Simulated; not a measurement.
## Run report: WS2, geometry relaxation (part 1 of 3)

WS2 (slab, 6 atoms in the cell), computed with DFT PBE+D3(BJ), scalar-relativistic, plane waves, PAW, PAW set soft_1, no spin polarisation.

The structure derives from an entry of the Crystallography Open Database. The input holds or restrains some coordinates. Forces given for the steps count only the free coordinates.

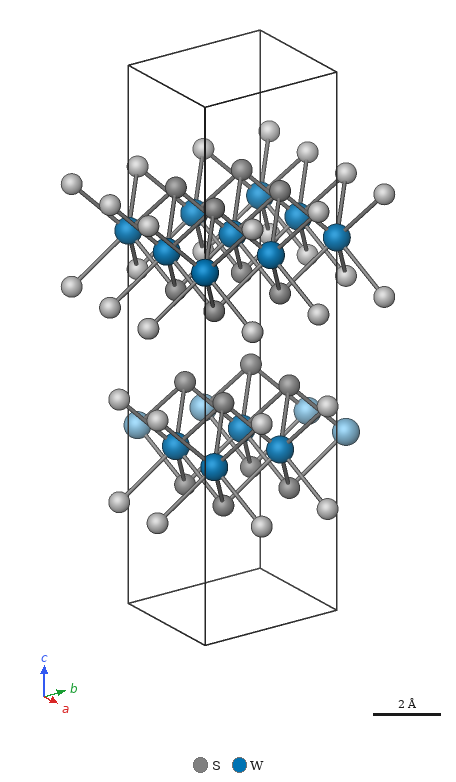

**Figure 1.** The structure as given in the input (ball-and-stick view of the 2 × 2 repeat of the cell, with the vacuum cut short, seen slightly off an axis; neighbours outside the cell are drawn fainter). An atom can appear more than once, as a periodic image. Near neighbours in the periodic cell (some may lie outside the picture): S has 3 W at 2.41 Å; W has 6 S at 2.41 Å.

## Input
```yaml
crystal:
  lattice:
    - [3.1595456682, 0.0, 0.0]
    - [-1.5797728341, 2.7362468131, 0.0]
    - [0.0, 0.0, 23.804257433]
  atoms:
    - { symbol: S, position: [0.3333333333, 0.6666666667, 0.1890418137] }
    - { symbol: W, position: [0.6666666667, 0.3333333333, 0.2552474153] }
    - { symbol: S, position: [0.3333333333, 0.6666666667, 0.3213454637] }
    - { symbol: S, position: [0.6666666667, 1.3333333333, 0.4563168071] }
    - { symbol: W, position: [1.0, 1.0, 0.5224159833] }
    - { symbol: S, position: [0.6666666667, 1.3333333333, 0.5886198098] }
basis:
  ecutwfc: 420
kpoints:
  mp_grid: { grid: [9, 9, 1] }
hamiltonian:
  xc: pbe
  pseudopotentials: { kind: paw, paw: { folder: soft_1 } }
  dispersion: d3bj
scf:
  occupations: { method: gaussian, width: 0.05 }
output:
  forces: true
  eigenvalues: true
  write_density: true
  write_potential: true
  elf: true
  volumetric_format: npy
relax:
  adjacent_minimum: "off"
  f_tol: 0.003
  max_steps: 20
  constraints: [{ site: 0 }, { sites: [1, 2, 3, 4, 5], fix: xy }]
efield:
  axis: 3
  dipole_correction: true
  ramp_width: 0.04
```

Run on 1 thread of Intel Xeon (Sapphire Rapids), 32 GiB of memory available, shared host.

Launched with:
```bash
dft run input.yaml --threads 1 --pin off --max-ram 3072MiB --backend cpu --events-out ev --progress --plain --runs-dir out
```

## What the program printed
```
Engine: dft, x86_64-unknown-linux-gnu
Pseudopotentials: kind: paw
Pseudopotential: S, paw, valence charge 6, recommended cutoff 420 eV (normal), [file]
Pseudopotential: W, paw, valence charge 14, recommended cutoff 420 eV (normal), [file]
Functional definition: PBE
  parameter kappa = 0.804
  parameter beta = 0.06672455060314922
  exchange = pbe_x(kappa = kappa, mu = beta*pi^2/3)
  correlation = pbe_c(beta = beta)
Crystal: 6 atoms, lattice volume = 205.795 Å³
Basis set: ecut = 420 eV, 3979 PW (Γ), exchange–correlation on 48×48×320 points (8 copies of the dense FFT grid, shifted against one another)
Bands: 32, of which v1, the nominal top of the filled ones, is band 26 counted from 1 (25 counted from 0)
Symmetry: 6 space group operations
Space group: P3m1 (ITA 156), of the structure as read, at distance tolerance 5.9e-5 Å
k-points: 12 of 81 (time reversal used)
Non-local potential: S, projectors of the file, l = 0: 2, l = 1: 2, l = 2: 1
Non-local potential: W, projectors of the file, l = 0: 3, l = 1: 2, l = 2: 2, l = 3: 1
PAW form: soft (Blöchl's): semilocal exchange-correlation on the pseudo side does not see the compensation charge
PAW one-centre angular grid: S, 110 points (default); XC on 64 Gauss nodes
PAW one-centre angular grid: W, 590 points (default); XC on 64 Gauss nodes
Initial density: superposition of atomic densities (neutral atoms: chi_scale 0, normalization atom)
Initial wavefunctions: pseudopotential atomic-orbital guess
Functional: x = pbe(κ = 0.804, μ = 0.2195149727645171), c = pbe(β = 0.06672455060314922)
SCF iter   1: F=—  HF=-24388.003140 eV  |F-HF|=—  |Δ(HF+E_count)|=         —  Δρ=3.40e-2  dr2=2.70e0  ethr=3.10e-3  p=0.000 e·Å  D=3.48e-7 V/Å  ΔV_dip=-0.00 eV  dr2_dipole=1.72e-5  V_vac-E_F(+/−)=5.63/5.63 eV  ⟨swp⟩=9.8  Hψ=2282  notcnv=0
efield: sawtooth ramp at fractional position 0.8688 (placed from the atoms, in the widest stretch of the axis that holds none; the zero of the levels goes with the place), width 0.0400; the density the first Hamiltonian is built on has a dipole p = 0.000 e·Å; the dipole correction subtracts the counter field D = 3.48e-7 V/Å, which shifts the + side's vacuum level by -0.00 eV against the − side's; the planar-averaged density in the ramp window peaks in size at 5.0e-7 e/Å³
preconditioner: auto → none  [insulator: Δε(μ)=1.557 eV  Ē_g=8.731 eV  σ=0.050 eV  W_gap=1.00  n_scr=16 (ndim 8)  ℏωp=15.5 eV  f_vac=0.457  D(μ)=0.00/eV (n_scr^D=0)  ε∞_Penn≈4.2]
SCF iter   2: F=—  HF=-24387.275308 eV  |F-HF|=—  |Δ(HF+E_count)|=   7.28e-1  Δρ=1.51e-2  dr2=5.64e-1  ethr=3.10e-3  p=-0.003 e·Å  D=-2.75e-3 V/Å  ΔV_dip=0.07 eV  dr2_dipole=1.06e-4  V_vac-E_F(+/−)=4.89/4.83 eV  ⟨swp⟩=3.8  Hψ=1054  notcnv=0  defer=18
SCF iter   3: F=—  HF=-24387.339213 eV  |F-HF|=—  |Δ(HF+E_count)|=   6.39e-2  Δρ=1.28e-2  dr2=9.96e-1  ethr=1.09e-3  p=0.004 e·Å  D=3.11e-3 V/Å  ΔV_dip=-0.07 eV  dr2_dipole=1.47e-3  V_vac-E_F(+/−)=4.29/4.36 eV  ⟨swp⟩=4.8  Hψ=865  notcnv=0  defer=21
SCF iter   4: F=—  HF=-24387.191729 eV  |F-HF|=—  |Δ(HF+E_count)|=   1.47e-1  Δρ=5.64e-3  dr2=8.52e-2  ethr=1.09e-3  p=-0.007 e·Å  D=-6.53e-3 V/Å  ΔV_dip=0.16 eV  dr2_dipole=1.57e-3  V_vac-E_F(+/−)=4.67/4.52 eV  ⟨swp⟩=3.8  Hψ=736  notcnv=0  defer=19
SCF iter   5: F=—  HF=-24387.243523 eV  |F-HF|=—  |Δ(HF+E_count)|=   5.18e-2  Δρ=5.08e-3  dr2=6.16e-1  ethr=1.64e-4  p=0.019 e·Å  D=1.68e-2 V/Å  ΔV_dip=-0.40 eV  dr2_dipole=2.26e-2  V_vac-E_F(+/−)=4.88/5.28 eV  ⟨swp⟩=5.4  Hψ=1078  notcnv=0  defer=19  recentre
SCF iter   6: F=—  HF=-24387.182873 eV  |F-HF|=—  |Δ(HF+E_count)|=   6.06e-2  Δρ=7.39e-4  dr2=7.22e-4  ethr=1.64e-4  p=-0.003 e·Å  D=-2.49e-3 V/Å  ΔV_dip=0.06 eV  dr2_dipole=3.21e-5  V_vac-E_F(+/−)=4.64/4.58 eV  ⟨swp⟩=4.2  Hψ=936  notcnv=0  defer=19
SCF iter   7: F=—  HF=-24387.183354 eV  |F-HF|=—  |Δ(HF+E_count)|=   4.80e-4  Δρ=4.78e-4  dr2=3.94e-3  ethr=1.39e-6  p=0.004 e·Å  D=3.27e-3 V/Å  ΔV_dip=-0.08 eV  dr2_dipole=1.58e-3  V_vac-E_F(+/−)=4.53/4.60 eV  ⟨swp⟩=3.5  Hψ=887  notcnv=0  defer=19
SCF iter   8: F=—  HF=-24387.182931 eV  |F-HF|=—  |Δ(HF+E_count)|=   4.23e-4  Δρ=2.42e-4  dr2=6.20e-4  ethr=1.39e-6  p=-0.004 e·Å  D=-3.36e-3 V/Å  ΔV_dip=0.08 eV  dr2_dipole=1.99e-4  V_vac-E_F(+/−)=4.63/4.55 eV  ⟨swp⟩=2.9  Hψ=621  notcnv=0  defer=19
SCF iter   9: F=—  HF=-24387.182845 eV  |F-HF|=—  |Δ(HF+E_count)|=   8.57e-5  Δρ=1.08e-4  dr2=6.60e-5  ethr=1.19e-6  p=-0.002 e·Å  D=-1.83e-3 V/Å  ΔV_dip=0.04 eV  dr2_dipole=8.31e-7  V_vac-E_F(+/−)=4.62/4.57 eV  ⟨swp⟩=2.2  Hψ=507  notcnv=0  defer=19
SCF iter  10: F=—  HF=-24387.182762 eV  |F-HF|=—  |Δ(HF+E_count)|=   8.35e-5  Δρ=5.48e-5  dr2=7.08e-6  ethr=1.27e-7  p=-0.002 e·Å  D=-1.73e-3 V/Å  ΔV_dip=0.04 eV  dr2_dipole=6.75e-8  V_vac-E_F(+/−)=4.62/4.58 eV  ⟨swp⟩=2.2  Hψ=597  notcnv=0  defer=19
SCF iter  11: F=—  HF=-24387.182761 eV  |F-HF|=—  |Δ(HF+E_count)|=   5.08e-7  Δρ=2.90e-5  dr2=1.05e-6  ethr=1.36e-8  p=-0.002 e·Å  D=-1.72e-3 V/Å  ΔV_dip=0.04 eV  dr2_dipole=4.89e-9  V_vac-E_F(+/−)=4.62/4.58 eV  ⟨swp⟩=2.2  Hψ=556  notcnv=0  defer=19
SCF iter  12: F=—  HF=-24387.182761 eV  |F-HF|=—  |Δ(HF+E_count)|=   1.29e-7  Δρ=9.13e-6  dr2=2.54e-7  ethr=2.03e-9  p=-0.002 e·Å  D=-1.72e-3 V/Å  ΔV_dip=0.04 eV  dr2_dipole=6.75e-10  V_vac-E_F(+/−)=4.62/4.58 eV  ⟨swp⟩=2.2  Hψ=655  notcnv=0  defer=19
SCF iter  13: F=-24387.182761 eV  HF=-24387.182761 eV  |F-HF|=9.56e-8  |Δ(HF+E_count)|=   2.14e-9  Δρ=3.85e-6  dr2=1.05e-7  ethr=4.33e-10  p=-0.002 e·Å  D=-1.72e-3 V/Å  ΔV_dip=0.04 eV  dr2_dipole=4.20e-9  V_vac-E_F(+/−)=4.62/4.58 eV  ⟨swp⟩=21.6  Hψ=3578  notcnv=0
SCF 1 converged in 13 iterations: F = -24387.182761 eV  dr2 = 1.05e-7
  greatest PAW one-centre occupation: 0.999 electrons in one spin orbital (limit 2), on the W atom at site 1 (counted from 0), in its partial waves of l = 0
relax step   1: F+E_penalty+E_count = -24387.18276111 eV  Δ(F+E_penalty+E_count) = +0.000e0 eV  max|allowed force component| = 8.649e-2 eV/Å  Δτ_max = 0.0000 Å  (13 SCF iters, dr2 threshold 2.25e-7 eV, accepted)
Initial density: handed on by an earlier stage of this run
Initial wavefunctions: those handed on with the density
iter 1 solved again at ethr=3.20e-4 eV; its pass at ethr=3.10e-3 eV (dr2=1.67e-1 eV) is discarded
SCF iter   1: F=—  HF=-24387.218922 eV  |F-HF|=—  |Δ(HF+E_count)|=         —  Δρ=1.04e-2  dr2=1.69e-1  ethr=3.20e-4  p=-0.002 e·Å  D=-1.72e-3 V/Å  ΔV_dip=0.04 eV  dr2_dipole=7.24e-3  V_vac-E_F(+/−)=4.58/4.54 eV  ⟨swp⟩=1.4  Hψ=1882  notcnv=0  defer=16
efield: sawtooth ramp at fractional position 0.8688 (handed on by an earlier solve), width 0.0400; the density the first Hamiltonian is built on has a dipole p = -0.002 e·Å; the dipole correction subtracts the counter field D = -1.72e-3 V/Å, which shifts the + side's vacuum level by +0.04 eV against the − side's; the planar-averaged density in the ramp window peaks in size at 3.6e-7 e/Å³
preconditioner: auto → none  [insulator: Δε(μ)=1.536 eV  Ē_g=8.408 eV  σ=0.050 eV  W_gap=1.00  n_scr=16 (ndim 8)  ℏωp=15.5 eV  f_vac=0.473  D(μ)=0.00/eV (n_scr^D=0)  ε∞_Penn≈4.4]
SCF iter   2: F=—  HF=-24387.305663 eV  |F-HF|=—  |Δ(HF+E_count)|=   8.67e-2  Δρ=6.65e-3  dr2=9.72e-1  ethr=3.20e-4  p=0.062 e·Å  D=5.47e-2 V/Å  ΔV_dip=-1.30 eV  dr2_dipole=2.05e-1  V_vac-E_F(+/−)=3.60/4.90 eV  ⟨swp⟩=4.7  Hψ=1130  notcnv=0  defer=17  recentre
SCF iter   3: F=—  HF=-24387.216353 eV  |F-HF|=—  |Δ(HF+E_count)|=   8.93e-2  Δρ=7.95e-3  dr2=1.82e-1  ethr=3.20e-4  p=-0.018 e·Å  D=-1.58e-2 V/Å  ΔV_dip=0.38 eV  dr2_dipole=2.59e-2  V_vac-E_F(+/−)=4.85/4.48 eV  ⟨swp⟩=4.2  Hψ=1083  notcnv=0  defer=17
SCF iter   4: F=—  HF=-24387.197843 eV  |F-HF|=—  |Δ(HF+E_count)|=   1.85e-2  Δρ=4.80e-3  dr2=2.21e-2  ethr=3.20e-4  p=0.004 e·Å  D=3.12e-3 V/Å  ΔV_dip=-0.07 eV  dr2_dipole=1.99e-4  V_vac-E_F(+/−)=4.49/4.56 eV  ⟨swp⟩=3.7  Hψ=675  notcnv=0  defer=21
SCF iter   5: F=—  HF=-24387.197090 eV  |F-HF|=—  |Δ(HF+E_count)|=   7.53e-4  Δρ=1.25e-3  dr2=3.06e-3  ethr=4.25e-5  p=-0.007 e·Å  D=-6.26e-3 V/Å  ΔV_dip=0.15 eV  dr2_dipole=5.32e-4  V_vac-E_F(+/−)=4.62/4.47 eV  ⟨swp⟩=2.6  Hψ=801  notcnv=0  defer=19
SCF iter   6: F=—  HF=-24387.196720 eV  |F-HF|=—  |Δ(HF+E_count)|=   3.70e-4  Δρ=7.14e-4  dr2=8.95e-4  ethr=5.89e-6  p=-0.002 e·Å  D=-1.39e-3 V/Å  ΔV_dip=0.03 eV  dr2_dipole=1.46e-4  V_vac-E_F(+/−)=4.58/4.55 eV  ⟨swp⟩=2.4  Hψ=592  notcnv=0  defer=19
SCF iter   7: F=—  HF=-24387.196653 eV  |F-HF|=—  |Δ(HF+E_count)|=   6.73e-5  Δρ=2.45e-4  dr2=9.73e-5  ethr=1.72e-6  p=-0.003 e·Å  D=-2.26e-3 V/Å  ΔV_dip=0.05 eV  dr2_dipole=3.91e-6  V_vac-E_F(+/−)=4.58/4.53 eV  ⟨swp⟩=2.1  Hψ=629  notcnv=0  defer=19
SCF iter   8: F=—  HF=-24387.196548 eV  |F-HF|=—  |Δ(HF+E_count)|=   1.04e-4  Δρ=1.18e-4  dr2=1.85e-5  ethr=1.87e-7  p=-0.003 e·Å  D=-2.69e-3 V/Å  ΔV_dip=0.06 eV  dr2_dipole=1.05e-8  V_vac-E_F(+/−)=4.59/4.52 eV  ⟨swp⟩=2.2  Hψ=528  notcnv=0  defer=19
SCF iter   9: F=—  HF=-24387.196546 eV  |F-HF|=—  |Δ(HF+E_count)|=   2.78e-6  Δρ=2.64e-5  dr2=1.32e-6  ethr=3.55e-8  p=-0.003 e·Å  D=-2.71e-3 V/Å  ΔV_dip=0.06 eV  dr2_dipole=1.14e-7  V_vac-E_F(+/−)=4.59/4.52 eV  ⟨swp⟩=2.1  Hψ=592  notcnv=0  defer=19
SCF iter  10: F=—  HF=-24387.196546 eV  |F-HF|=—  |Δ(HF+E_count)|=   5.43e-8  Δρ=1.22e-5  dr2=6.90e-7  ethr=8.99e-10  p=-0.003 e·Å  D=-2.71e-3 V/Å  ΔV_dip=0.06 eV  dr2_dipole=7.91e-11  V_vac-E_F(+/−)=4.59/4.52 eV  ⟨swp⟩=21.5  Hψ=3775  notcnv=0
iter 11 did not close the SCF: its close was put off until two iterations running show no level that it waits for move by more than its bar (scf_convergence_deferred on its scf_iter line)
SCF iter  11: F=-24387.196546 eV  HF=-24387.196546 eV  |F-HF|=4.43e-8  |Δ(HF+E_count)|=   7.69e-8  Δρ=7.46e-6  dr2=9.78e-8  ethr=8.99e-10  p=-0.003 e·Å  D=-2.70e-3 V/Å  ΔV_dip=0.06 eV  dr2_dipole=1.80e-10  V_vac-E_F(+/−)=4.59/4.52 eV  ⟨swp⟩=11.8  Hψ=3067  notcnv=0
SCF iter  12: F=-24387.196546 eV  HF=-24387.196546 eV  |F-HF|=5.07e-8  |Δ(HF+E_count)|=   9.68e-9  Δρ=3.65e-6  dr2=5.45e-8  ethr=1.88e-10  p=-0.003 e·Å  D=-2.72e-3 V/Å  ΔV_dip=0.06 eV  dr2_dipole=1.15e-8  V_vac-E_F(+/−)=4.59/4.52 eV  ⟨swp⟩=9.0  Hψ=2936  notcnv=0
SCF 2 converged in 12 iterations: F = -24387.196546 eV  dr2 = 5.45e-8
  greatest PAW one-centre occupation: 0.999 electrons in one spin orbital (limit 2), on the W atom at site 4 (counted from 0), in its partial waves of l = 0
relax step   2: F+E_penalty+E_count = -24387.19654560 eV  Δ(F+E_penalty+E_count) = -1.378e-2 eV  max|allowed force component| = 9.626e-2 eV/Å  Δτ_max = 0.1919 Å  (12 SCF iters, dr2 threshold 4.68e-7 eV, accepted)
```

Cost: the PBE+D3(BJ) relaxation behind this (6 atoms in its input) took 64 s of wall time on one thread of Intel Xeon Platinum 8488C (Sapphire Rapids). The machine was shared, so the time is rough. The program was a development build.
